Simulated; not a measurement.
# The complex V_F-Lu_Mg in MgF2 (P4_2/mnm) at charge +3

How does the lattice of MgF2 (P4_2/mnm) respond to V_F-Lu_Mg at charge +3, and which states lie at the filling edge? The model is a cell of 72 host atoms with 1 site emptied and Lu put on another atom's site.

Main program and level: unnamed code; plane-wave PAW DFT, PBEsol; relaxation and single points of a defect supercell at fixed charge in a uniform background.

### Step 1. The starting structure

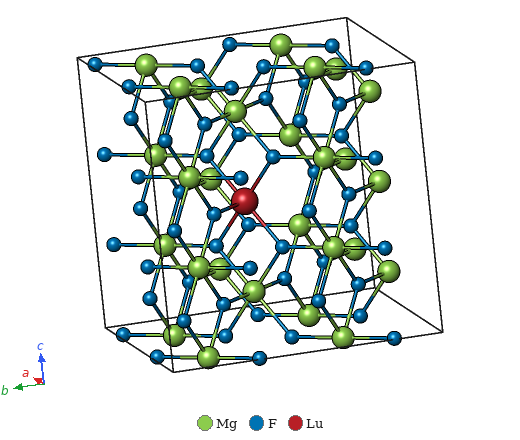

The starting structure, seen from a free direction (magnesium green, fluorine blue, lutetium red). Some periodic images of atoms are drawn too.

The cell holds 71 atoms: 23 Mg, 47 F and 1 Lu. Its edges and angles: a = 9.279 Å, b = 9.279 Å, c = 9.191 Å, α = 90.0°, β = 90.0°, γ = 90.0°. It derives from MgF2 (space group P4_2/mnm). Nearest the centre at fractional (0.326, 0.674, 0.500): Lu25 at 1.00 Å, F28 at 2.24 Å, F32 at 2.24 Å, F27 at 2.24 Å, F34 at 2.24 Å, Mg61 at 2.75 Å, Mg67 at 2.75 Å, F29 at 2.99 Å. The cell carries charge +3.

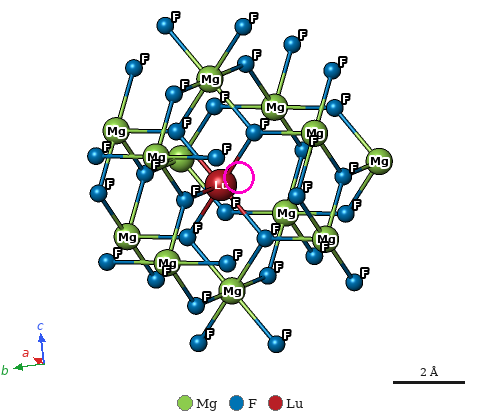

The atoms within 5 Å of the centre. A ring marks the centre wherever it is empty.

Screening for the image-charge correction: ε∞ = (2.03, 2.03, 2.06), ε0 = (5.73, 5.73, 4.84), from a response run on this crystal (DFPT, PBEsol) at that run's own cell.

The cell's shortest repeat is 9.2 Å.

The run is spin-polarised, with the moment locked to 1 μB.

### Step 2. Relaxing the atoms, PBEsol

Each atom starts 0.05 Å or so off its site in a random direction: a symmetric start keeps its symmetry, and would miss off-centre moves and Jahn–Teller distortions. Forces are taken at one point at (¼, ¼, ¼). The cell holds 3 electrons fewer than the neutral one, with a uniform background that keeps it neutral on the whole. The electron count is odd, so at least one spin is unpaired; this run locks the moment at 1 μB.

Input file qp3_M1.relax/input.yaml:

```yaml
crystal:
  lattice:
    - [9.27873723, 0.0, 0.0]
    - [0.0, 9.27873723, 0.0]
    - [0.0, 0.0, 9.19092355]
  atoms:
    - { symbol: Mg, position: [0.25, 0.25, 0.16666667] }
    - { symbol: Mg, position: [0.0, 0.0, 0.0] }
    - { symbol: F, position: [0.34826869, 0.34826869, 0.0] }
    - { symbol: F, position: [0.40173131, 0.09826869, 0.16666667] }
    - { symbol: F, position: [0.15173131, 0.15173131, 0.0] }
    - { symbol: F, position: [0.09826869, 0.40173131, 0.16666667] }
    - { symbol: Mg, position: [0.25, 0.25, 0.5] }
    - { symbol: Mg, position: [0.0, 0.0, 0.33333333] }
    - { symbol: F, position: [0.34826869, 0.34826869, 0.33333333] }
    - { symbol: F, position: [0.40173131, 0.09826869, 0.5] }
    - { symbol: F, position: [0.15173131, 0.15173131, 0.33333333] }
    - { symbol: F, position: [0.09826869, 0.40173131, 0.5] }
    - { symbol: Mg, position: [0.25, 0.25, 0.83333333] }
    - { symbol: Mg, position: [0.0, 0.0, 0.66666667] }
    - { symbol: F, position: [0.34826869, 0.34826869, 0.66666667] }
    - { symbol: F, position: [0.40173131, 0.09826869, 0.83333333] }
    - { symbol: F, position: [0.15173131, 0.15173131, 0.66666667] }
    - { symbol: F, position: [0.09826869, 0.40173131, 0.83333333] }
    - { symbol: Mg, position: [0.25, 0.75, 0.16666667] }
    - { symbol: Mg, position: [0.0, 0.5, 0.0] }
    - { symbol: F, position: [0.34826869, 0.84826869, 0.0] }
    - { symbol: F, position: [0.40173131, 0.59826869, 0.16666667] }
    - { symbol: F, position: [0.15173131, 0.65173131, 0.0] }
    - { symbol: F, position: [0.09826869, 0.90173131, 0.16666667] }
    - { symbol: Lu, position: [0.25, 0.75, 0.5] }
    - { symbol: Mg, position: [0.0, 0.5, 0.33333333] }
    - { symbol: F, position: [0.34826869, 0.84826869, 0.33333333] }
    - { symbol: F, position: [0.15173131, 0.65173131, 0.33333333] }
    - { symbol: F, position: [0.09826869, 0.90173131, 0.5] }
    - { symbol: Mg, position: [0.25, 0.75, 0.83333333] }
    - { symbol: Mg, position: [0.0, 0.5, 0.66666667] }
    - { symbol: F, position: [0.34826869, 0.84826869, 0.66666667] }
    - { symbol: F, position: [0.40173131, 0.59826869, 0.83333333] }
    - { symbol: F, position: [0.15173131, 0.65173131, 0.66666667] }
    - { symbol: F, position: [0.09826869, 0.90173131, 0.83333333] }
    - { symbol: Mg, position: [0.75, 0.25, 0.16666667] }
    - { symbol: Mg, position: [0.5, 0.0, 0.0] }
    - { symbol: F, position: [0.84826869, 0.34826869, 0.0] }
    - { symbol: F, position: [0.90173131, 0.09826869, 0.16666667] }
    - { symbol: F, position: [0.65173131, 0.15173131, 0.0] }
    - { symbol: F, position: [0.59826869, 0.40173131, 0.16666667] }
    - { symbol: Mg, position: [0.75, 0.25, 0.5] }
    - { symbol: Mg, position: [0.5, 0.0, 0.33333333] }
    - { symbol: F, position: [0.84826869, 0.34826869, 0.33333333] }
    - { symbol: F, position: [0.90173131, 0.09826869, 0.5] }
    - { symbol: F, position: [0.65173131, 0.15173131, 0.33333333] }
    - { symbol: F, position: [0.59826869, 0.40173131, 0.5] }
    - { symbol: Mg, position: [0.75, 0.25, 0.83333333] }
    - { symbol: Mg, position: [0.5, 0.0, 0.66666667] }
    - { symbol: F, position: [0.84826869, 0.34826869, 0.66666667] }
    - { symbol: F, position: [0.90173131, 0.09826869, 0.83333333] }
    - { symbol: F, position: [0.65173131, 0.15173131, 0.66666667] }
    - { symbol: F, position: [0.59826869, 0.40173131, 0.83333333] }
    - { symbol: Mg, position: [0.75, 0.75, 0.16666667] }
    - { symbol: Mg, position: [0.5, 0.5, 0.0] }
    - { symbol: F, position: [0.84826869, 0.84826869, 0.0] }
    - { symbol: F, position: [0.90173131, 0.59826869, 0.16666667] }
    - { symbol: F, position: [0.65173131, 0.65173131, 0.0] }
    - { symbol: F, position: [0.59826869, 0.90173131, 0.16666667] }
    - { symbol: Mg, position: [0.75, 0.75, 0.5] }
    - { symbol: Mg, position: [0.5, 0.5, 0.33333333] }
    - { symbol: F, position: [0.84826869, 0.84826869, 0.33333333] }
    - { symbol: F, position: [0.90173131, 0.59826869, 0.5] }
    - { symbol: F, position: [0.65173131, 0.65173131, 0.33333333] }
    - { symbol: F, position: [0.59826869, 0.90173131, 0.5] }
    - { symbol: Mg, position: [0.75, 0.75, 0.83333333] }
    - { symbol: Mg, position: [0.5, 0.5, 0.66666667] }
    - { symbol: F, position: [0.84826869, 0.84826869, 0.66666667] }
    - { symbol: F, position: [0.90173131, 0.59826869, 0.83333333] }
    - { symbol: F, position: [0.65173131, 0.65173131, 0.66666667] }
    - { symbol: F, position: [0.59826869, 0.90173131, 0.83333333] }
  host:
    repeats: [2, 2, 3]
    atoms:
      - { symbol: Mg, position: [0.5, 0.5, 0.5] }
      - { symbol: Mg, position: [0.0, 0.0, 0.0] }
      - { symbol: F, position: [0.69653738, 0.69653738, 0.0] }
      - { symbol: F, position: [0.80346262, 0.19653738, 0.5] }
      - { symbol: F, position: [0.30346262, 0.30346262, 0.0] }
      - { symbol: F, position: [0.19653738, 0.80346262, 0.5] }
total_charge: 3
basis:
  ecutwfc: 420
  xc_grid: 2
hamiltonian:
  xc: pbesol
  pseudopotentials: { kind: paw, paw: { folder: soft_1 }, xc_functional: pbe }
kpoints:
  mp_grid: { grid: [1, 1, 1], shift: [0.25, 0.25, 0.25] }
magnetization:
  spin_polarized: true
  initial_magnetization: 1
  spin_locking: { lock_magnetization: hard }
scf:
  occupations: { method: fixed }
  max_iter: 80
output:
  forces: true
  charged_corrections:
    epsilon: [2.03, 2.03, 2.06]
    static_epsilon: [5.73, 5.73, 4.84]
    defect_position: [0.325866, 0.674134, 0.5]
relax:
  f_tol: 0.02
  max_steps: 80
  random_displacement: { amplitude: 0.05, seed: 593 }
checkpoint:
  write: "../qp3_M1.relax.run"
  compress: false
  write_wavefunctions: true
  write_every: 100000
```

Started as:

```bash
$ dft run input.yaml --threads 4 --pin off --max-ram 15073MiB --backend cpu --events-out ev --progress --plain --runs-dir out
```

Numbers of over 12 decimals in the logs are rounded to 6 here.

What it wrote:

```text
[... repeated set-up lines and file paths are left out, and long positions are rounded to six places ...]
Engine: dft, aarch64-unknown-linux-gnu
Pseudopotentials: kind: paw
Pseudopotential: Mg, paw, valence charge 10, recommended cutoff 420 eV (normal), soft_1/Mg.paw
Pseudopotential: F, paw, valence charge 7, recommended cutoff 420 eV (normal), soft_1/F.paw
Pseudopotential: Lu, paw, valence charge 25, recommended cutoff 420 eV (normal), soft_1/Lu.paw
Functional definition: PBEsol
  exchange = pbesol_x
  correlation = pbesol_c
Crystal: 71 atoms, lattice volume = 791.292 Å³
Basis set: ecut = 420 eV, 15483 PW (Γ), exchange–correlation on 128×128×128 points (8 copies of the dense FFT grid, shifted against one another)
Bands: 362, of which v1, the nominal top of the filled ones, is band 291 counted from 1 (290 counted from 0)
Symmetry: 1 space group operations
k-points: 1
Non-local potential: Mg, projectors of the file, l = 0: 3, l = 1: 2, l = 2: 1
Non-local potential: F, projectors of the file, l = 0: 2, l = 1: 2, l = 2: 1
Non-local potential: Lu, projectors of the file, l = 0: 3, l = 1: 2, l = 2: 2, l = 3: 3
PAW form: soft (Blöchl's): semilocal exchange-correlation on the pseudo side does not see the compensation charge
PAW frozen core: Mg, regenerated for the run's functional, and the local potential with it (the file was generated under x = pbe(κ = 0.804, μ = 0.219515), c = pbe(β = 0.066725))
PAW frozen core: F, regenerated for the run's functional, and the local potential with it (the file was generated under x = pbe(κ = 0.804, μ = 0.219515), c = pbe(β = 0.066725))
PAW frozen core: Lu, regenerated for the run's functional, and the local potential with it (the file was generated under x = pbe(κ = 0.804, μ = 0.219515), c = pbe(β = 0.066725))
PAW one-centre angular grid: Mg, 110 points (default); XC on 64 Gauss nodes
PAW one-centre angular grid: F, 110 points (default); XC on 64 Gauss nodes
PAW one-centre angular grid: Lu, 590 points (default); XC on 64 Gauss nodes
Initial density: superposition of atomic densities (chi_scale 0.1, normalization cell, long waves kept (reshape's long-wave potential 0.88 eV rms))
Starting moments: Σ|m| = 1 μB on 71 of 71 sites
Initial wavefunctions: pseudopotential atomic-orbital guess
Functional: x = pbesol(κ = 0.804, μ = 0.123457), c = pbesol(β = 0.046)
SCF iter   1: F=—  HF=-96415.249534 eV  |F-HF|=—  |Δ(HF+E_count)|=         —  Δρ=1.07e-1 (↑1.02e-1 ↓1.07e-1)  dr2=7.22e2  dr2_m=2.99e-1  M=1.000 μB ∫|m|=1.055 μB  β_m=0.30  ethr=3.10e-3  ⟨swp⟩=3.0  Hψ=2260  notcnv=0  defer=134
preconditioner: auto → Resta (q_TF=auto, 2.591 Å⁻¹)  ε∞=3.1  [insulator: Δε(μ)=0.027 eV  Ē_g=17.647 eV  n_scr=250 (ndim 8)  ℏωp=25.8 eV  f_vac=0.004  ε∞_Penn≈3.1]
spin=Collinear: Resta preconditioning applied to the charge; magnetization (m = ρ↑ − ρ↓) channel mixes plain (no charge-response kernel on spin).
SCF iter   2: F=—  HF=-96359.813652 eV  |F-HF|=—  |Δ(HF+E_count)|=    5.54e1  Δρ=4.73e-2 (↑4.38e-2 ↓4.73e-2)  dr2=5.20e1  dr2_m=1.54e-1  M=1.000 μB ∫|m|=1.068 μB  β_m=0.30  ethr=3.10e-3  ⟨swp⟩=4.0  Hψ=1635  notcnv=0  defer=138
SCF iter   3: F=—  HF=-96347.847155 eV  |F-HF|=—  |Δ(HF+E_count)|=    1.20e1  Δρ=3.03e-2 (↑2.84e-2 ↓3.03e-2)  dr2=2.48e1  dr2_m=6.32e-2  M=1.000 μB ∫|m|=1.071 μB  β_m=0.49  ethr=3.10e-3  ⟨swp⟩=4.0  Hψ=1215  notcnv=0  defer=139
SCF iter   4: F=—  HF=-96342.313334 eV  |F-HF|=—  |Δ(HF+E_count)|=    5.53e0  Δρ=1.72e-2 (↑1.12e-2 ↓1.72e-2)  dr2=5.79e0  dr2_m=2.22e-1  M=1.000 μB ∫|m|=1.119 μB  β_m=0.49  ethr=3.10e-3  ⟨swp⟩=2.0  Hψ=1325  notcnv=0  defer=139
SCF iter   5: F=—  HF=-96341.224404 eV  |F-HF|=—  |Δ(HF+E_count)|=    1.09e0  Δρ=1.04e-2 (↑5.39e-3 ↓1.04e-2)  dr2=1.73e0  dr2_m=1.25e-1  M=1.000 μB ∫|m|=1.108 μB  β_m=0.52  ethr=9.97e-4  ⟨swp⟩=3.0  Hψ=1532  notcnv=0  defer=136
SCF iter   6: F=—  HF=-96341.069370 eV  |F-HF|=—  |Δ(HF+E_count)|=   1.55e-1  Δρ=1.24e-2 (↑3.85e-3 ↓1.24e-2)  dr2=1.50e0  dr2_m=2.30e-1  M=1.000 μB ∫|m|=1.109 μB  β_m=0.47  ethr=2.99e-4  ⟨swp⟩=2.5  Hψ=1135  notcnv=0  defer=139
SCF iter   7: F=—  HF=-96340.989427 eV  |F-HF|=—  |Δ(HF+E_count)|=   7.99e-2  Δρ=6.49e-3 (↑2.86e-3 ↓6.49e-3)  dr2=4.91e-1  dr2_m=4.73e-2  M=1.000 μB ∫|m|=1.092 μB  β_m=0.46  ethr=2.58e-4  ⟨swp⟩=2.0  Hψ=984  notcnv=0  defer=139
SCF iter   8: F=—  HF=-96340.939316 eV  |F-HF|=—  |Δ(HF+E_count)|=   5.01e-2  Δρ=4.01e-3 (↑1.22e-3 ↓4.01e-3)  dr2=1.75e-1  dr2_m=2.39e-2  M=1.000 μB ∫|m|=1.088 μB  β_m=0.46  ethr=8.45e-5  ⟨swp⟩=2.0  Hψ=912  notcnv=0  defer=139
SCF iter   9: F=—  HF=-96340.933582 eV  |F-HF|=—  |Δ(HF+E_count)|=   5.73e-3  Δρ=2.45e-3 (↑6.27e-4 ↓2.45e-3)  dr2=6.16e-2  dr2_m=8.82e-3  M=1.000 μB ∫|m|=1.085 μB  β_m=0.40  ethr=3.02e-5  ⟨swp⟩=3.0  Hψ=899  notcnv=0  defer=139
SCF iter  10: F=—  HF=-96340.931082 eV  |F-HF|=—  |Δ(HF+E_count)|=   2.50e-3  Δρ=1.10e-3 (↑3.63e-4 ↓1.10e-3)  dr2=1.26e-2  dr2_m=1.86e-3  M=1.000 μB ∫|m|=1.085 μB  β_m=0.46  ethr=1.06e-5  ⟨swp⟩=3.0  Hψ=893  notcnv=0  defer=139
SCF iter  11: F=—  HF=-96340.932559 eV  |F-HF|=—  |Δ(HF+E_count)|=   1.48e-3  Δρ=8.32e-4 (↑2.54e-4 ↓8.32e-4)  dr2=7.76e-3  dr2_m=9.71e-4  M=1.000 μB ∫|m|=1.085 μB  β_m=0.44  ethr=2.17e-6  ⟨swp⟩=2.0  Hψ=1134  notcnv=0  defer=139
[...]
relax step   1: F+E_penalty+E_count = -96340.93571806 eV  Δ(F+E_penalty+E_count) = +0.000e0 eV  max|allowed force component| = 2.860e0 eV/Å  Δτ_max = 0.0000 Å  (20 SCF iters, dr2 threshold 1.00e-5 eV, accepted)
[...]
relax step   2: F+E_penalty+E_count = -96343.18923911 eV  Δ(F+E_penalty+E_count) = -2.254e0 eV  max|allowed force component| = 1.162e0 eV/Å  Δτ_max = 0.1831 Å  (12 SCF iters, dr2 threshold 1.00e-4 eV, accepted)
relax step   3: F+E_penalty+E_count = -96344.01588126 eV  Δ(F+E_penalty+E_count) = -8.266e-1 eV  max|allowed force component| = 3.581e-1 eV/Å  Δτ_max = 0.2000 Å  (14 SCF iters, dr2 threshold 8.44e-5 eV, accepted)
relax step   4: F+E_penalty+E_count = -96344.16850647 eV  Δ(F+E_penalty+E_count) = -1.526e-1 eV  max|allowed force component| = 7.416e-2 eV/Å  Δτ_max = 0.1064 Å  (12 SCF iters, dr2 threshold 1.22e-5 eV, accepted)
relax step   5: F+E_penalty+E_count = -96344.17519847 eV  Δ(F+E_penalty+E_count) = -6.692e-3 eV  max|allowed force component| = 2.516e-2 eV/Å  Δτ_max = 0.0319 Å  (13 SCF iters, accepted)
[...]
relax step   6: F+E_penalty+E_count = -96344.17586075 eV  Δ(F+E_penalty+E_count) = -6.623e-4 eV  max|allowed force component| = 4.329e-3 eV/Å  Δτ_max = 0.0066 Å  (11 SCF iters, accepted)
NSCF: frozen V_eff on 1 k-points
the band table was solved once a step of the walk had ended and its energy, with any forces and stress, was formed, with the checks that follow a solve (2916 applications of the Hamiltonian). They found nothing against the state; [...]
SCF converged after 11 iterations
Stability checked in part: among states of this total moment the steps that led to this state did not find it unstable. No probe was made; neither looks for a lower state of another moment (fixed_total_moment; see scf.lower_state_search)
Magnetization: 1.0000 μB (291.0000 up, 290.0000 down)
Absolute magnetization: 1.0877 μB (∫|ρ↑−ρ↓|, with the PAW one-centre terms)
Spin contamination: 0.0002 ħ² per cell (⟨S²⟩ above its minimum at these occupations)
Per-site moments (μB) at R_I (Å): [(-0.000360611, 0.818385), (-0.000354902, 0.817938), (0.036680, 0.821157), [... 68 left out ...]
Free energy (F): -96344.175861 eV
Harris-Foulkes:  -96344.175861 eV  (|F-HF|=5.52e-9)
Internal energy: -96344.175861 eV  (E = F + TS)
E sigma→0 (E₀):  -96344.175861 eV
Fermi energy:    2.360430 (↑ 2.360430, ↓ 2.307385) eV
--- Per-component energies (eV) ---
  E_band       = -9552.801012
  E_kinetic    = 11364.702455
  E_local      = -72169.201264  (includes V_loc(G=0)·N_el)
  E_nonlocal   = 9286.376563
  E_hartree    = 25866.349270
  E_xc         = -4386.735572
  E_vxc        = -5651.129700  (∫ρ·V_xc dr)
  E_paw        = -23282.580867  (= ΣΔE_a)
  E_vpaw       = -4116.276474  (= ΣTr[D̂ρ^β])
  E_aug_tail   = 0.029095  (compensation charges beyond the density's cutoff)
  E_ewald      = -43027.656063
  E_core_change = 4.540523  (= ΣΔE_core)
  E_smearing   = -0.000000  (= −TS)
  E_closure    = 0.000000  (closes the sum)
  E_deformation_potential = 39.471178  (in the stress; not in F)
  Σ components = -96344.175861   (vs F -96344.175861, Δ=0.00e0)
--- Forces (eV/Å), atoms counted from 1 ---
  atom   1  Mg     0.00052499    -0.00161938    -0.00094635
  atom   2  Mg     0.00056313     0.00002780    -0.00031372
  [... 16 atoms left out ...]
  atom  19  Mg     0.00010466     0.00075075    -0.00052965
  [... 5 atoms left out ...]
  atom  25  Lu    -0.00236636     0.00222143    -0.00000663
  [... 1 atom left out ...]
  atom  27  F     -0.00056734    -0.00045468     0.00062456
  atom  28  F      0.00141249    -0.00018861    -0.00078638
  atom  29  F      0.00217527    -0.00179359    -0.00095525
  [... 2 atoms left out ...]
  atom  32  F      0.00066329    -0.00013821     0.00054905
  atom  33  F     -0.00031388     0.00071601    -0.00140995
  atom  34  F      0.00159107     0.00016824     0.00024751
  [... 26 atoms left out ...]
  atom  61  Mg     0.00177099    -0.00086661    -0.00105957
  [... 5 atoms left out ...]
  atom  67  Mg     0.00186882     0.00026428     0.00092098
  [... 4 atoms left out ...]
  max |Σ_I F_I| component: 5.14e-5 eV/Å
--- Charged-cell corrections in eV (Makov–Payne, q = +3.000 e, ε = [5.730, 5.730, 4.840]) ---
  F (periodic)     = -96344.175861  (uncorrected; the corrections below are reported, never added to it)
  E_corr1          = +3.662754  (monopole, q²α_M/2ε̄L, of the cell on which ε is isotropic)
  F Makov-Payne    = -96340.513106  (F + E_corr1; no measured alignment; for a localised charge, not one spread in a band: unchecked)
  no potential alignment in this run, which stands beside a crystal: run the host's input off dft write-host-input, and read the two finished runs by dft place-levels (neither reads a slab, a wire or a sheet, whose cell leaves a vacuum)
--- Band table (eV) ---
  k-point 0 ↑: bands = ["-68.2063", "-68.2057", "-68.0190", "-68.0169", [... 354 left out ...] "18.0139", "18.0531", "18.0748", "18.1178"]
  k-point 0 ↓: bands = ["-68.2064", "-68.2058", "-68.0191", "-68.0170", [... 354 left out ...] "18.0212", "18.0593", "18.0822", "18.1308"]
--- Relaxed structure (6 steps of the walk, 6 accepted, 0 SCFs on fresh bases) ---
  F+E_penalty+E_count = -96344.17586075 eV   max|allowed force component| = 4.329e-3 eV/Å
  atoms:
    - { symbol: Mg, position: [0.249932, 0.250402, 0.167369] }
    - { symbol: Mg, position: [0.007639, -0.007408, 0.000538] }
    [... 16 atoms left out ...]
    - { symbol: Mg, position: [0.253560, 0.746342, 0.159318] }
    [... 5 atoms left out ...]
    - { symbol: Lu, position: [0.231739, 0.771805, 0.500526] }
    [... 1 atom left out ...]
    - { symbol: F, position: [0.361472, 0.839255, 0.327163] }
    - { symbol: F, position: [0.161216, 0.640405, 0.329189] }
    - { symbol: F, position: [0.078179, 0.921645, 0.500541] }
    [... 2 atoms left out ...]
    - { symbol: F, position: [0.361188, 0.839604, 0.673971] }
    - { symbol: F, position: [0.404854, 0.594856, 0.830643] }
    - { symbol: F, position: [0.161579, 0.640150, 0.671800] }
    [... 26 atoms left out ...]
    - { symbol: Mg, position: [0.516276, 0.483694, 0.316019] }
    [... 5 atoms left out ...]
    - { symbol: Mg, position: [0.516277, 0.483650, 0.685035] }
    [... 4 atoms left out ...]
```

Wall time 4.4 min (4 threads of Arm Neoverse V2, shared host); peak memory 3.2 GiB; 17 min of CPU time.

The steps of the relaxation:

```csv
step,energy less that of the first step (eV),largest force component (eV/Å)
1,0.0000,2.8598
2,-2.2535,1.1620
3,-3.0802,0.3581
4,-3.2328,0.0742
5,-3.2395,0.0252
6,-3.2401,0.0043
```

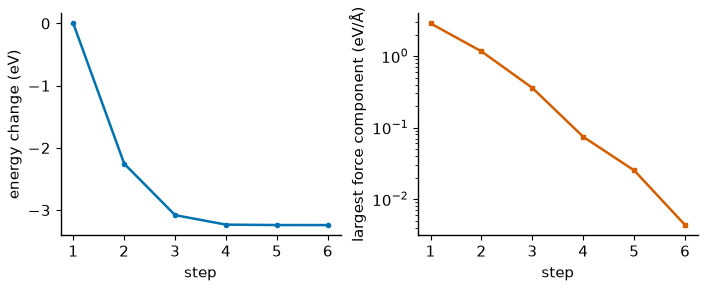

Energy and largest force along the relaxation.

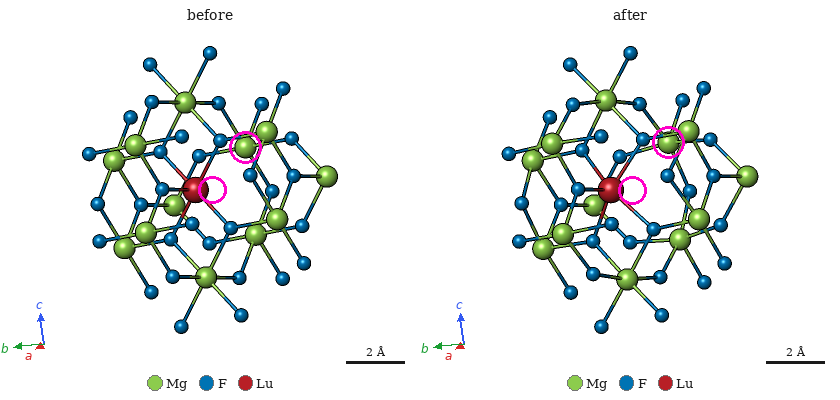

Before and after: the atoms that start within 5 Å of the centre. Mg67, which moves most, is ringed if it is among them. A ring with no atom in it marks the empty centre.

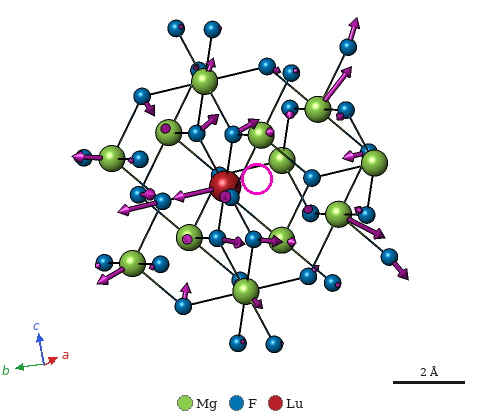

Displacements in the relaxation from the typed sites near the centre, exaggerated, the mean shift taken out; the longest in the cell stands for 0.27 Å. A ring marks the centre wherever it is empty.

The atoms that moved most (Å, from the sites as typed, ahead of the random displacement, the mean shift of all atoms taken out):

```csv
atom,dx,dy,dz,length
Mg67,0.150,-0.154,0.164,0.270
Mg61,0.150,-0.154,-0.164,0.270
Lu25,-0.170,0.200,0.000,0.263
F29,-0.187,0.183,0.000,0.262
Mg8,-0.139,0.134,-0.053,0.200
Mg14,-0.138,0.134,0.053,0.200
F27,0.122,-0.086,-0.062,0.161
F32,0.119,-0.083,0.062,0.158
```

The largest force component ends at 0.0043 eV/Å, within the tolerance of 0.02 eV/Å. The energy fell by 3.24 eV, counted from the randomly displaced start.

The atoms nearest to the centre after the run:

```csv
atom,distance (Å)
Lu25,1.259
F28,2.213
F34,2.217
F27,2.232
F32,2.241
Mg61,3.017
Mg67,3.023
F22,3.202
F33,3.211
F29,3.249
```

[end of part 1 of 2]

[Logs are printed without paths, hosts, clocks, repeated set-up lines and the standing remarks that a program may print on its own settings, such as how far it seeks lower states.]

[Hosts, paths, dates, database ids (printed as entryN), source tags and the programs' standing remarks are cut or masked in the printed files.]

[A defect's name tells the site on which it was built; relaxed atoms can leave that site.]

[For some hosts the program warned that the k-mesh of the response run may be too coarse for force constants and the static dielectric constant; such warnings are not shown here.]
